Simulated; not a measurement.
# What SnSb (Pm-3m) distorts into

Aim: this structure of SnSb (Pm-3m) is to be tested for unstable modes, and one is followed downhill.

Calculated with an electronic-structure code; DFT PBEsol, scalar-relativistic, plane waves, PAW; PAW set soft_1.

### 1. Set-up

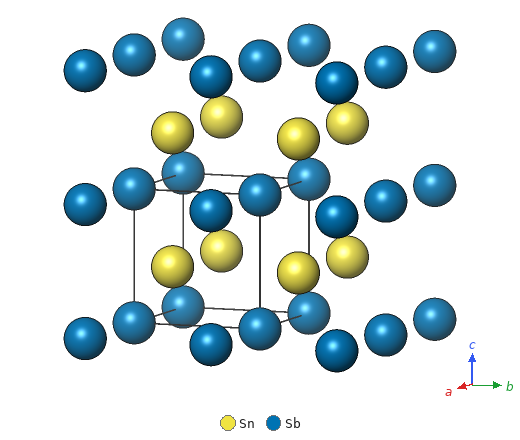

The cell as given, slightly off an axis (tin yellow, antimony blue). 2×2×2 cells are drawn. Some periodic images of atoms are drawn too.

### 2. The dispersion

The cell comes from relaxations at this level that are not shown. Stability and thermal properties need the whole zone. Linear response on a 4×4×4 q mesh gives force constants as far as a supercell of that size would.

The input, input.yaml:

```yaml
crystal:
  lattice:
    - [3.7404603322, 0.0, 0.0]
    - [0.0, 3.7404603322, 0.0]
    - [0.0, 0.0, 3.7404603322]
  atoms:
    - { symbol: Sn, position: [0.5, 0.5, 0.5] }
    - { symbol: Sb, position: [0.0, 0.0, 0.0] }
kpoints:
  mp_grid: { grid: [12, 12, 12] }
hamiltonian:
  xc: pbesol
  pseudopotentials: { kind: paw, paw: { folder: soft_1 }, xc_functional: pbe }
scf:
  occupations: { method: methfessel_paxton, width: 0.2 }
output:
  eigenvalues: true
phonons:
  method: dfpt
  qmesh: [4, 4, 4]
  temperatures: { t_max: 1000, t_step: 50 }
  qpath:
    path:
      - [[0.0, 0.0, 0.0], [0.0, 0.5, 0.0], [0.5, 0.5, 0.0], [0.0, 0.0, 0.0], [0.5, 0.5, 0.5], [0.0, 0.5, 0.0]]
      - [[0.5, 0.5, 0.5], [0.5, 0.5, 0.0]]
    npoints: 10
```

Run with:

```bash
$ dft run input.yaml --threads 4 --pin off --max-ram 10240MiB --backend cpu --events-out ev --progress --plain --runs-dir out
```

Numbers of over 12 decimals in the logs are rounded to 6 here.

Log:

```text
Engine: dft, aarch64-unknown-linux-gnu
Pseudopotentials: kind: paw
Pseudopotential: Sn, paw, valence charge 14, recommended cutoff 420 eV (normal), soft_1/Sn.paw
Pseudopotential: Sb, paw, valence charge 15, recommended cutoff 420 eV (normal), soft_1/Sb.paw
Functional definition: PBEsol
  exchange = pbesol_x
  correlation = pbesol_c
Crystal: 2 atoms, lattice volume = 52.333 Å³
Basis set: ecut = 420 eV, 1021 PW (Γ), exchange–correlation on 54×54×54 points (8 copies of the dense FFT grid, shifted against one another)
Bands: 19, of which v1, the nominal top of the filled ones, is band 15 counted from 1 (14 counted from 0)
Symmetry: 48 space group operations
k-points: 84 of 1728
Non-local potential: Sn, projectors of the file, l = 0: 2, l = 1: 2, l = 2: 2, l = 3: 1
Non-local potential: Sb, projectors of the file, l = 0: 2, l = 1: 2, l = 2: 2, l = 3: 1
PAW form: soft (Blöchl's): semilocal exchange-correlation on the pseudo side does not see the compensation charge
PAW frozen core: Sn, regenerated for the run's functional, and the local potential with it (the file was generated under x = pbe(κ = 0.804, μ = 0.219515), c = pbe(β = 0.066725))
PAW frozen core: Sb, regenerated for the run's functional, and the local potential with it (the file was generated under x = pbe(κ = 0.804, μ = 0.219515), c = pbe(β = 0.066725))
PAW one-centre angular grid: Sn, 590 points (default); XC on 64 Gauss nodes
PAW one-centre angular grid: Sb, 590 points (default); XC on 64 Gauss nodes
Initial density: superposition of atomic densities (chi_scale 0.1, normalization cell, long waves kept (reshape's long-wave potential 0.00 eV rms))
Initial wavefunctions: pseudopotential atomic-orbital guess
Functional: x = pbesol(κ = 0.804, μ = 0.123457), c = pbesol(β = 0.046)
SCF iter   1: F=—  HF=-12357.890672 eV  |F-HF|=—  |Δ(HF+E_count)|=         —  Δρ=1.06e-2  dr2=7.47e-2  ethr=3.10e-3  ⟨swp⟩=6.0  Hψ=8063  notcnv=0
preconditioner: auto → Kerker (q_TF=auto, 2.473 Å⁻¹)  [metal: Δε(μ)=0.005 eV  Ē_g=17.504 eV  σ=0.200 eV  W_gap=0.02  n_scr=18 (ndim 8)  ℏωp=22.4 eV  f_vac=0.000  D(μ)=1.21/eV (n_scr^D=6)]
SCF iter   2: F=—  HF=-12357.871077 eV  |F-HF|=—  |Δ(HF+E_count)|=   1.96e-2  S|Δr|=    0.00e0  Δρ=6.74e-3  dr2=2.94e-2  ethr=2.58e-4  ⟨swp⟩=1.0  Hψ=2269  notcnv=0
SCF iter   3: F=—  HF=-12357.861723 eV  |F-HF|=—  |Δ(HF+E_count)|=   9.35e-3  S|Δr|=    0.00e0  Δρ=1.12e-3  dr2=6.12e-4  ethr=1.01e-4  ⟨swp⟩=3.0  Hψ=2854  notcnv=0
SCF iter   4: F=—  HF=-12357.861528 eV  |F-HF|=—  |Δ(HF+E_count)|=   1.94e-4  S|Δr|=    0.00e0  Δρ=3.15e-4  dr2=7.84e-5  ethr=2.11e-6  ⟨swp⟩=2.1  Hψ=2063  notcnv=0
SCF iter   5: F=—  HF=-12357.861497 eV  |F-HF|=—  |Δ(HF+E_count)|=   3.12e-5  S|Δr|=    0.00e0  Δρ=9.86e-5  dr2=1.05e-5  ethr=2.70e-7  ⟨swp⟩=2.0  Hψ=2382  notcnv=0
SCF iter   6: F=—  HF=-12357.861491 eV  |F-HF|=—  |Δ(HF+E_count)|=   6.45e-6  S|Δr|=    0.00e0  Δρ=2.03e-5  dr2=1.48e-7  ethr=3.61e-8  ⟨swp⟩=2.2  Hψ=2062  notcnv=0
SCF iter   7: F=—  HF=-12357.861495 eV  |F-HF|=—  |Δ(HF+E_count)|=   4.15e-6  S|Δr|=    0.00e0  Δρ=5.83e-6  dr2=1.75e-8  ethr=5.10e-10  ⟨swp⟩=2.0  Hψ=2822  notcnv=0  defer=1
SCF iter   8: F=—  HF=-12357.861495 eV  |F-HF|=—  |Δ(HF+E_count)|=   6.02e-9  S|Δr|=    0.00e0  Δρ=9.65e-7  dr2=4.79e-10  ethr=6.05e-11  ⟨swp⟩=2.0  Hψ=2776  notcnv=0  defer=1
SCF iter   9: F=-12357.861495 eV  HF=-12357.861495 eV  |F-HF|=1.82e-12  |Δ(HF+E_count)|=  3.09e-11  S|Δr|=    0.00e0  Δρ=1.38e-7  dr2=8.95e-12  ethr=1.00e-12  ⟨swp⟩=6.1  Hψ=8983  notcnv=0
SCF 1 converged in 9 iterations: F = -12357.861495 eV  dr2 = 8.95e-12
  greatest PAW one-centre occupation: 0.996 electrons in one spin orbital (limit 2), on the Sb atom at site 1 (counted from 0), in its partial waves of l = 2
phonons: the bands overlap, so this run is a metal and interpolates without the dipole-dipole term. If the crystal is really an insulator or semiconductor, its LO-TO splitting is missing
NSCF: frozen V_eff on 84 k-points
WARN: eigensolver did not converge in 12 slots of this pass, the one above among them; of largest residual over every band (k=82): 1 band(s) unlocked (lowest unlocked band 18, counted from 0; max residual 1.12e-3 eV among the unlocked bands, 1.12e-3 eV over every band); of lowest unlocked band (k=53): band 18
NSCF: frozen V_eff on 196 k-points
DFPT response loops at q = (0, 0, 0) (fractional): preconditioner auto → Kerker (q_TF=auto, 2.473 Å⁻¹) (partly filled bands, converged f_vac=0.000); β = 1.00, the filter's whole step (`scf.mixing.beta` (0.50) is not read by the response loops under this deck's `scf.mixing.preconditioner`; to damp them name `kerker` or `kerker_dos`, under which they read `scf.mixing.beta`, and type it under 1.00, their step now; both keys bind the ground state too); Broyden in place of MSR1
NSCF: frozen V_eff on 1176 k-points
DFPT response loops at q = (0, 0, 0.25) (fractional): mixed as the last ones told, above
NSCF: frozen V_eff on 686 k-points
DFPT response loops at q = (0, 0, -0.5) (fractional): mixed as the last ones told, above
NSCF: frozen V_eff on 2016 k-points
DFPT response loops at q = (0, 0.25, 0.25) (fractional): mixed as the last ones told, above
NSCF: frozen V_eff on 1176 k-points
DFPT response loops at q = (0, 0.25, -0.5) (fractional): mixed as the last ones told, above
NSCF: frozen V_eff on 686 k-points
DFPT response loops at q = (0, -0.5, -0.5) (fractional): mixed as the last ones told, above
NSCF: frozen V_eff on 1872 k-points
DFPT response loops at q = (0.25, 0.25, 0.25) (fractional): mixed as the last ones told, above
NSCF: frozen V_eff on 2016 k-points
DFPT response loops at q = (0.25, 0.25, -0.5) (fractional): mixed as the last ones told, above
NSCF: frozen V_eff on 1176 k-points
DFPT response loops at q = (0.25, -0.5, -0.5) (fractional): mixed as the last ones told, above
NSCF: frozen V_eff on 392 k-points
DFPT response loops at q = (-0.5, -0.5, -0.5) (fractional): mixed as the last ones told, above
SCF converged after 9 iterations
Stability not checked: this state was not tested for a lower state beside it, because cold or Methfessel-Paxton smearing, or corrected tetrahedra, fill the levels in a way that the test cannot read (fill_not_monotonic; see scf.lower_state_search)
Free energy (F): -12357.861495 eV
Harris-Foulkes:  -12357.861495 eV  (|F-HF|=1.82e-12)
Internal energy: -12357.860586 eV  (E = F + TS)
E sigma→0 (E₀):  -12357.861268 eV
Entropy (-TS):   -0.000909 eV (-0.454 meV/atom)
Fermi energy:    11.743631 eV
--- Per-component energies (eV) ---
  E_band       = -209.253149
  E_kinetic    = 330.738803
  E_local      = -2359.882723  (includes V_loc(G=0)·N_el)
  E_nonlocal   = 537.804518
  E_hartree    = 1066.163797
  E_xc         = -223.853475
  E_vxc        = -172.282545  (∫ρ·V_xc dr)
  E_paw        = -8761.897244  (= ΣΔE_a)
  E_vpaw       = -677.959207  (= ΣTr[D̂ρ^β])
  E_aug_tail   = 0.000434  (compensation charges beyond the density's cutoff)
  E_ewald      = -2947.551390
  E_core_change = 0.616695  (= ΣΔE_core)
  E_smearing   = -0.000909  (= −TS)
  E_closure    = -0.000000  (closes the sum)
  Σ components = -12357.861495   (vs F -12357.861495, Δ=0.00e0)
--- Band table (eV; the first three rows and the last of 84) ---
  k-point 0: bands = [... 11 lower, 7.9455, 10.3788, 10.3788, 10.3788, 15.1106, 15.1106, 18.8198, 18.8198]
  k-point 1: bands = [... 11 lower, 7.5495, 10.4511, 10.4618, 10.4618, 15.1729, 15.6336, 18.3843, 18.5084]
  k-point 2: bands = [... 11 lower, 6.6134, 10.6622, 10.7088, 10.7088, 15.3602, 16.8423, 17.4981, 17.6952]
  k-point 83: bands = [... 11 lower, 6.5937, 9.1060, 9.1060, 9.1060, 9.9626, 9.9626, 9.9626, 28.3884]
--- Phonons (Γ-DFPT): 2 representative perturbations + reference (Σ response iterations 6) ---
  ASR residual: 5.728e-5 → 0.000e0 eV/Å²; symmetrization residual: 3.145e-6 eV/Å²
  ASR residual per site (eV/Å²): 5.73e-5 4.77e-5
  Γ frequencies (cm⁻¹): 0.00 0.00 0.00 80.02 80.02 80.02
--- Phonons (arbitrary-q DFPT): 10 irreducible q on the 4×4×4 mesh ---
  q = [0.0000, 0.0000, 0.0000] (star 1, of the zone-centre solve; hermiticity 4.44e-6, symmetrization 1.86e-11): -0.00 0.00 0.00 80.02 80.02 80.02
  q = [0.0000, 0.0000, 0.2500] (star 6, 4 solved perturbations in 1848 linear systems a pass and spin channel, the states on 588 of 1728 k-point pairs; hermiticity 5.32e-6, symmetrization 7.05e-12): 38.43 38.43 53.17 66.75 67.96 67.96
  q = [0.0000, 0.0000, -0.5000] (star 3, 4 solved perturbations in 1078 linear systems a pass and spin channel, the states on 343 of 1728 k-point pairs; hermiticity 1.12e-13, symmetrization 2.67e-12): 50.84 50.84 63.95 63.95 91.40 94.68
  q = [0.0000, 0.2500, 0.2500] (star 12, 4 solved perturbations in 3108 linear systems a pass and spin channel, the states on 1008 of 1728 k-point pairs; hermiticity 9.37e-6, symmetrization 2.56e-12): 24.95 45.24 57.09 57.65 83.71 88.99
  q = [0.0000, 0.2500, -0.5000] (star 12, 6 solved perturbations on 588 of 1728 k-point pairs; hermiticity 3.25e-5, symmetrization 3.42e-13): 17.46 37.91 46.97 49.93 86.15 90.42
  q = [0.0000, -0.5000, -0.5000] (star 3, 4 solved perturbations in 1078 linear systems a pass and spin channel, the states on 343 of 1728 k-point pairs; hermiticity 5.13e-6, symmetrization 2.32e-12): -52.26 25.14 28.90 28.90 90.50 90.50
  q = [0.2500, 0.2500, 0.2500] (star 8, 2 solved perturbations on 936 of 1728 k-point pairs; hermiticity 1.76e-5, symmetrization 1.02e-11): 21.92 49.31 49.31 81.84 81.84 83.72
  q = [0.2500, 0.2500, -0.5000] (star 12, 4 solved perturbations in 3108 linear systems a pass and spin channel, the states on 1008 of 1728 k-point pairs; hermiticity 1.90e-5, symmetrization 1.04e-11): -25.98 36.82 76.69 78.20 83.40 85.98
  q = [0.2500, -0.5000, -0.5000] (star 6, 4 solved perturbations in 1848 linear systems a pass and spin channel, the states on 588 of 1728 k-point pairs; hermiticity 7.08e-6, symmetrization 4.55e-12): 54.42 54.42 55.85 66.96 97.92 97.92
  q = [-0.5000, -0.5000, -0.5000] (star 1, 2 solved perturbations on 196 of 1728 k-point pairs; hermiticity 1.06e-13, symmetrization 9.89e-12): 89.23 89.23 89.23 94.16 94.16 94.16
  sum rule: each row above includes the acoustic sum rule's correction from the zone centre's row sums; it moved no ω² by more than (0.36 cm⁻¹)²
  mesh force constants: q→R imaginary residual 2.96e-18; ASR residual 5.728e-5 → 0.000e0 eV/Å²; symmetrization residual 6.661e-16 eV/Å²
  interpolated dispersion: 62 rows × 6 modes
  density of states and harmonic sums: on the 20×20×20 q-mesh, interpolated from the force constants of a 4×4×4 supercell (no non-analytic term)
  largest difference from the sums on the solved wave vectors: F 1.96e-2 eV, S 2.67e-5 and C_V 7.09e-6 eV/K
  zero-point energy: 0.022061 eV/cell   skipped modes (ω ≤ 0): 103, of them read as no rigid motion or as one in doubt: 100 (3.631e-1 modes/cell left out, lowest -52.26 cm⁻¹)   left out of the sums: 6.06e-2 of the cell's modes: C_V's classical limit lies that fraction below 3 k_B per atom; for a crystal, a wire or a layer, F and S can be off by more, and a phonons.interpolated_qmesh denser along its periods is the remedy for the sampling
```

The job ended after 7.2 min (4 threads of Arm Neoverse V1, shared host; peak memory 2.5 GiB).

In the SCF lines HF is the Harris–Foulkes energy and dr2 the Hartree energy of the density residual, in eV; the loop may stop once dr2 is under the threshold and the program's other checks hold. Hψ counts applications of the Hamiltonian.

This step gave:

* volume per atom: 26.17 Å³
* gap on the k-mesh: 0 eV
* sum-rule residual before enforcement: 5.73e-5 eV/Å²
* lowest frequency on the path: -52.26 cm⁻¹
* point group: m-3m
* highest frequency on the path or at a solved wavevector: 99.3 cm⁻¹
* highest optical mode at the zone centre (no LO-TO term): 80.02 cm⁻¹
* lowest optical zone-centre mode: 80.02 cm⁻¹
* lowest mode on the q mesh (acoustic modes at Γ apart): -52.26 cm⁻¹

Frequencies (cm⁻¹) solved at each irreducible wavevector; negative means imaginary. Frequencies by wavevector, by row:

| q in reciprocal lattice units | star | mode 1 | mode 2 | mode 3 | mode 4 | mode 5 | mode 6 |
| --- | --- | --- | --- | --- | --- | --- | --- |
| 0 0 0 | 1 | 0 | 0 | 0 | 80 | 80 | 80 |
| 0 0 0.25 | 6 | 38.4 | 38.4 | 53.2 | 66.8 | 68 | 68 |
| 0 0 -0.5 | 3 | 50.8 | 50.8 | 64 | 64 | 91.4 | 94.7 |
| 0 0.25 0.25 | 12 | 24.9 | 45.2 | 57.1 | 57.6 | 83.7 | 89 |
| 0 0.25 -0.5 | 12 | 17.5 | 37.9 | 47 | 49.9 | 86.2 | 90.4 |
| 0 -0.5 -0.5 | 3 | -52.3 | 25.1 | 28.9 | 28.9 | 90.5 | 90.5 |
| 0.25 0.25 0.25 | 8 | 21.9 | 49.3 | 49.3 | 81.8 | 81.8 | 83.7 |
| 0.25 0.25 -0.5 | 12 | -26 | 36.8 | 76.7 | 78.2 | 83.4 | 86 |
| 0.25 -0.5 -0.5 | 6 | 54.4 | 54.4 | 55.9 | 67 | 97.9 | 97.9 |
| -0.5 -0.5 -0.5 | 1 | 89.2 | 89.2 | 89.2 | 94.2 | 94.2 | 94.2 |

Interpolated from a 4×4×4 q mesh. Phonon branches along the path, in cm⁻¹:

| point | branch 1 | branch 2 | branch 3 | branch 4 | branch 5 | branch 6 |
| --- | --- | --- | --- | --- | --- | --- |
| Γ | 0 | 0 | 0 | 80 | 80 | 80 |
| X | 51 | 51 | 64 | 64 | 91 | 95 |
| M | -52 | 25 | 29 | 29 | 90 | 90 |
| Γ | 0 | 0 | 0 | 80 | 80 | 80 |
| R | 89 | 89 | 89 | 94 | 94 | 94 |
| X | 51 | 51 | 64 | 64 | 91 | 95 |
| jump to R | 89 | 89 | 89 | 94 | 94 | 94 |
| M | -52 | 25 | 29 | 29 | 90 | 90 |

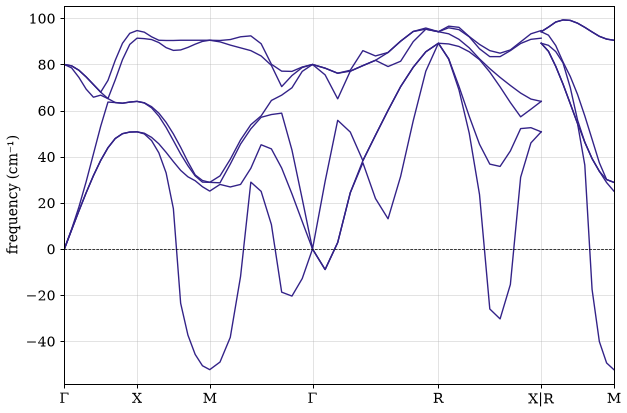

Phonon branches along the path.

Symmetry leaves 10 wavevectors to solve. The lowest mode among them, the acoustic zeros apart, lies at q = (0, -0.5, -0.5) and is imaginary, 52.3i cm⁻¹, so the energy falls along it.

### 3. The mode frozen in, largest atomic shift 0 Å

The mode followed lies at q = (0, -0.5, -0.5) with frequency 52.3i cm⁻¹, the softest among the wavevectors solved. At small amplitude the distorted cell has space group no. 129 by a symmetry search on the positions. The undistorted cell that holds it gives the zero of energy on the same k mesh.

System of this step: SnSb. Symmetry: Pm-3m, No. 221, cubic system. The conventional cell has a = 3.740 Å, b = 3.740 Å, c = 3.740 Å, α = 90.00°, β = 90.00°, γ = 90.00°. Nearest to Sn lie 8 Sb at 3.24 Å. Sb has 8 Sn at 3.24 Å nearest. Farther neighbours are not listed.

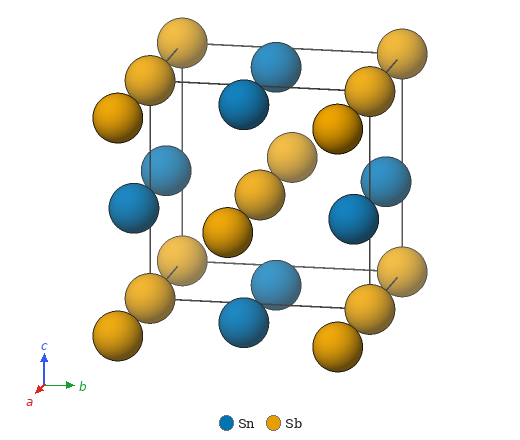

The cell of this step (tin blue, antimony orange). 2×1×1 cells are drawn. Some periodic images of atoms are drawn too.

input.yaml, the sections that differ from step 2:

```yaml
crystal:
  lattice:
    - [-3.7404603322, 0.0, 0.0]
    - [0.0, -3.7404603322, -3.7404603322]
    - [0.0, -3.7404603322, 3.7404603322]
  atoms:
    - { symbol: Sn, position: [0.5, 0.0, 0.5] }
    - { symbol: Sn, position: [0.5, 0.5, 0.0] }
    - { symbol: Sb, position: [0.0, 0.0, 0.0] }
    - { symbol: Sb, position: [0.0, 0.5, 0.5] }
kpoints:
  mp_grid: { grid: [12, 8, 8] }
output:
  forces: true
  stress: true
  eigenvalues: true
# hamiltonian, scf: as in step 2
# phonons: removed
```

Log:

```text
[...]
Crystal: 4 atoms, lattice volume = 104.666 Å³
Basis set: ecut = 420 eV, 2045 PW (Γ), exchange–correlation on 54×72×72 points (8 copies of the dense FFT grid, shifted against one another)
Bands: 35, of which v1, the nominal top of the filled ones, is band 29 counted from 1 (28 counted from 0)
Symmetry: 32 space group operations
[...]
k-points: 105 of 768
[...]
k-point 0: bands = [... 25 lower, 7.9429, 10.3751, 10.3751, 10.3760, 13.5759, 15.1086, 15.1109, 15.4114, ... 2 higher]
  k-point 1: bands = [... 25 lower, 7.5438, 10.0646, 10.4692, 10.8098, 13.4739, 15.2893, 15.3207, 15.5619, ... 2 higher]
  k-point 2: bands = [... 25 lower, 8.7900, 9.3713, 10.7447, 11.6525, 13.0804, 15.1536, 15.2587, 15.9156, ... 2 higher]
  k-point 104: bands = [... 25 lower, 6.5176, 6.5181, 6.5181, 13.5740, 13.5740, 15.4098, 15.4098, 16.4889, ... 2 higher]
[key lines of the parts left out:]
SCF converged after 7 iterations
Free energy (F): -24715.731977 eV
Fermi energy:    11.722311 eV
P = ⅓ Tr σ = -0.2943 GPa (-2.943 kbar)
```

Wall time 5.1 s (4 threads); peak memory 0.56 GiB; 19 s of CPU time.

This step gave:

```
pressure                         : -0.2943 GPa
energy from the undistorted cell : 0 meV/atom
```

The run ends at a pressure of -0.29 GPa.

### 4. The mode frozen in, largest atomic shift 0.32 Å

The atoms are moved along the unstable eigenvector, the largest shift by 0.32 Å, with the cell fixed.

input.yaml: that of step 3 with these lines changed.

```diff
@@ -8,4 +8,4 @@
     - { symbol: Sn, position: [0.5, 0.5, 0.0] }
-    - { symbol: Sb, position: [0.0, 0.0, 0.0] }
-    - { symbol: Sb, position: [0.0, 0.5, 0.5] }
+    - { symbol: Sb, position: [-0.0855509674, 0.0, 0.0] }
+    - { symbol: Sb, position: [0.0855509674, 0.5, 0.5] }
 kpoints:
```

Log:

```text
[...]
Crystal: 4 atoms, lattice volume = 104.666 Å³
Basis set: ecut = 420 eV, 2045 PW (Γ), exchange–correlation on 54×72×72 points (8 copies of the dense FFT grid, shifted against one another)
Bands: 35, of which v1, the nominal top of the filled ones, is band 29 counted from 1 (28 counted from 0)
Symmetry: 16 space group operations
[...]
k-points: 105 of 768
[...]
k-point 0: bands = [... 25 lower, 8.0401, 10.2526, 10.2526, 10.7616, 12.9248, 15.1157, 15.3895, 16.1702, ... 2 higher]
  k-point 1: bands = [... 25 lower, 7.6030, 9.9563, 10.6723, 10.8462, 13.0620, 15.1770, 15.5430, 15.9252, ... 2 higher]
  k-point 2: bands = [... 25 lower, 8.7188, 9.2858, 11.0954, 11.3450, 13.3892, 14.7229, 15.0721, 16.5583, ... 2 higher]
  k-point 104: bands = [... 25 lower, 6.6322, 6.6624, 6.6624, 13.8272, 13.8272, 15.2641, 15.2641, 16.3749, ... 2 higher]
[key lines of the parts left out:]
SCF converged after 7 iterations
Free energy (F): -24715.787900 eV
Fermi energy:    11.728499 eV
P = ⅓ Tr σ = 1.2716 GPa (12.716 kbar)
```

It took 5.5 s on 4 threads; peak memory 0.57 GiB.

This step gave:

```
pressure                         : 1.272 GPa
energy from the undistorted cell : -13.86 meV/atom
```

The energy, extrapolated to zero smearing, is -13.86 meV/atom against the undistorted cell.

The run ends at a pressure of 1.27 GPa, with forces up to 0.0057 eV/Å.

### 5. Energy along the mode, all amplitudes (two of the runs are shown above)

An imaginary frequency means negative curvature, so the energy should fall and then rise again as anharmonic terms take over.

This step gave:

| Quantity | Value |
| --- | --- |
| depth at the lowest point sampled | 13.86 meV/atom |
| largest atomic shift at that point | 0.32 Å |

Energy from the parent against largest atomic shift:

| largest atomic shift (Å) | energy from the parent (meV/atom) |
| --- | --- |
| 0.000 | 0 |
| 0.040 | -0.787 |
| 0.080 | -2.74 |
| 0.140 | -6.42 |
| 0.220 | -11.1 |
| 0.320 | -13.9 |
| 0.450 | -4.11 |
| 0.600 | 31.9 |

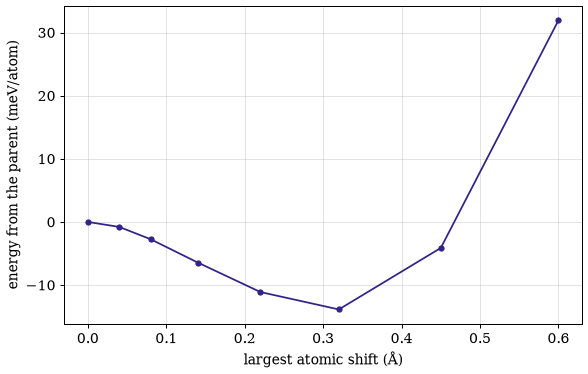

Energy from the parent, plotted against largest atomic shift.

Displacement at unit largest shift by atom:

| atom | x (Å) | y (Å) | z (Å) | size |
| --- | --- | --- | --- | --- |
| Sn1 | 0.00 | 0.00 | 0.00 | 0.00 |
| Sn2 | 0.00 | 0.00 | 0.00 | 0.00 |
| Sb3 | 1.00 | 0.00 | 0.00 | 1.00 |
| Sb4 | -1.00 | 0.00 | 0.00 | 1.00 |

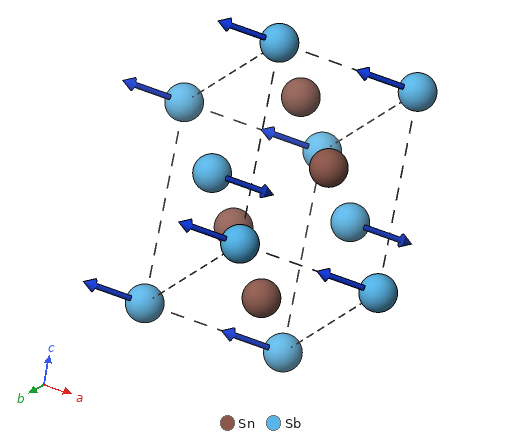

Displacement at unit largest shift as arrows, the longest 1 Å. Some periodic images of atoms are drawn too.

The lowest of the steps tried is at 0.32 Å, 13.9 meV/atom below the parent; the bottom of the well need not coincide with a step.

[end of part 1 of 2]

[Logs are printed without paths, hosts, clocks, repeated set-up lines and the standing remarks that a program may print on its own settings, such as how far it seeks lower states.]

[Hosts, paths, dates, database ids (printed as entryN), source tags and the programs' standing remarks are cut or masked in the printed files.]
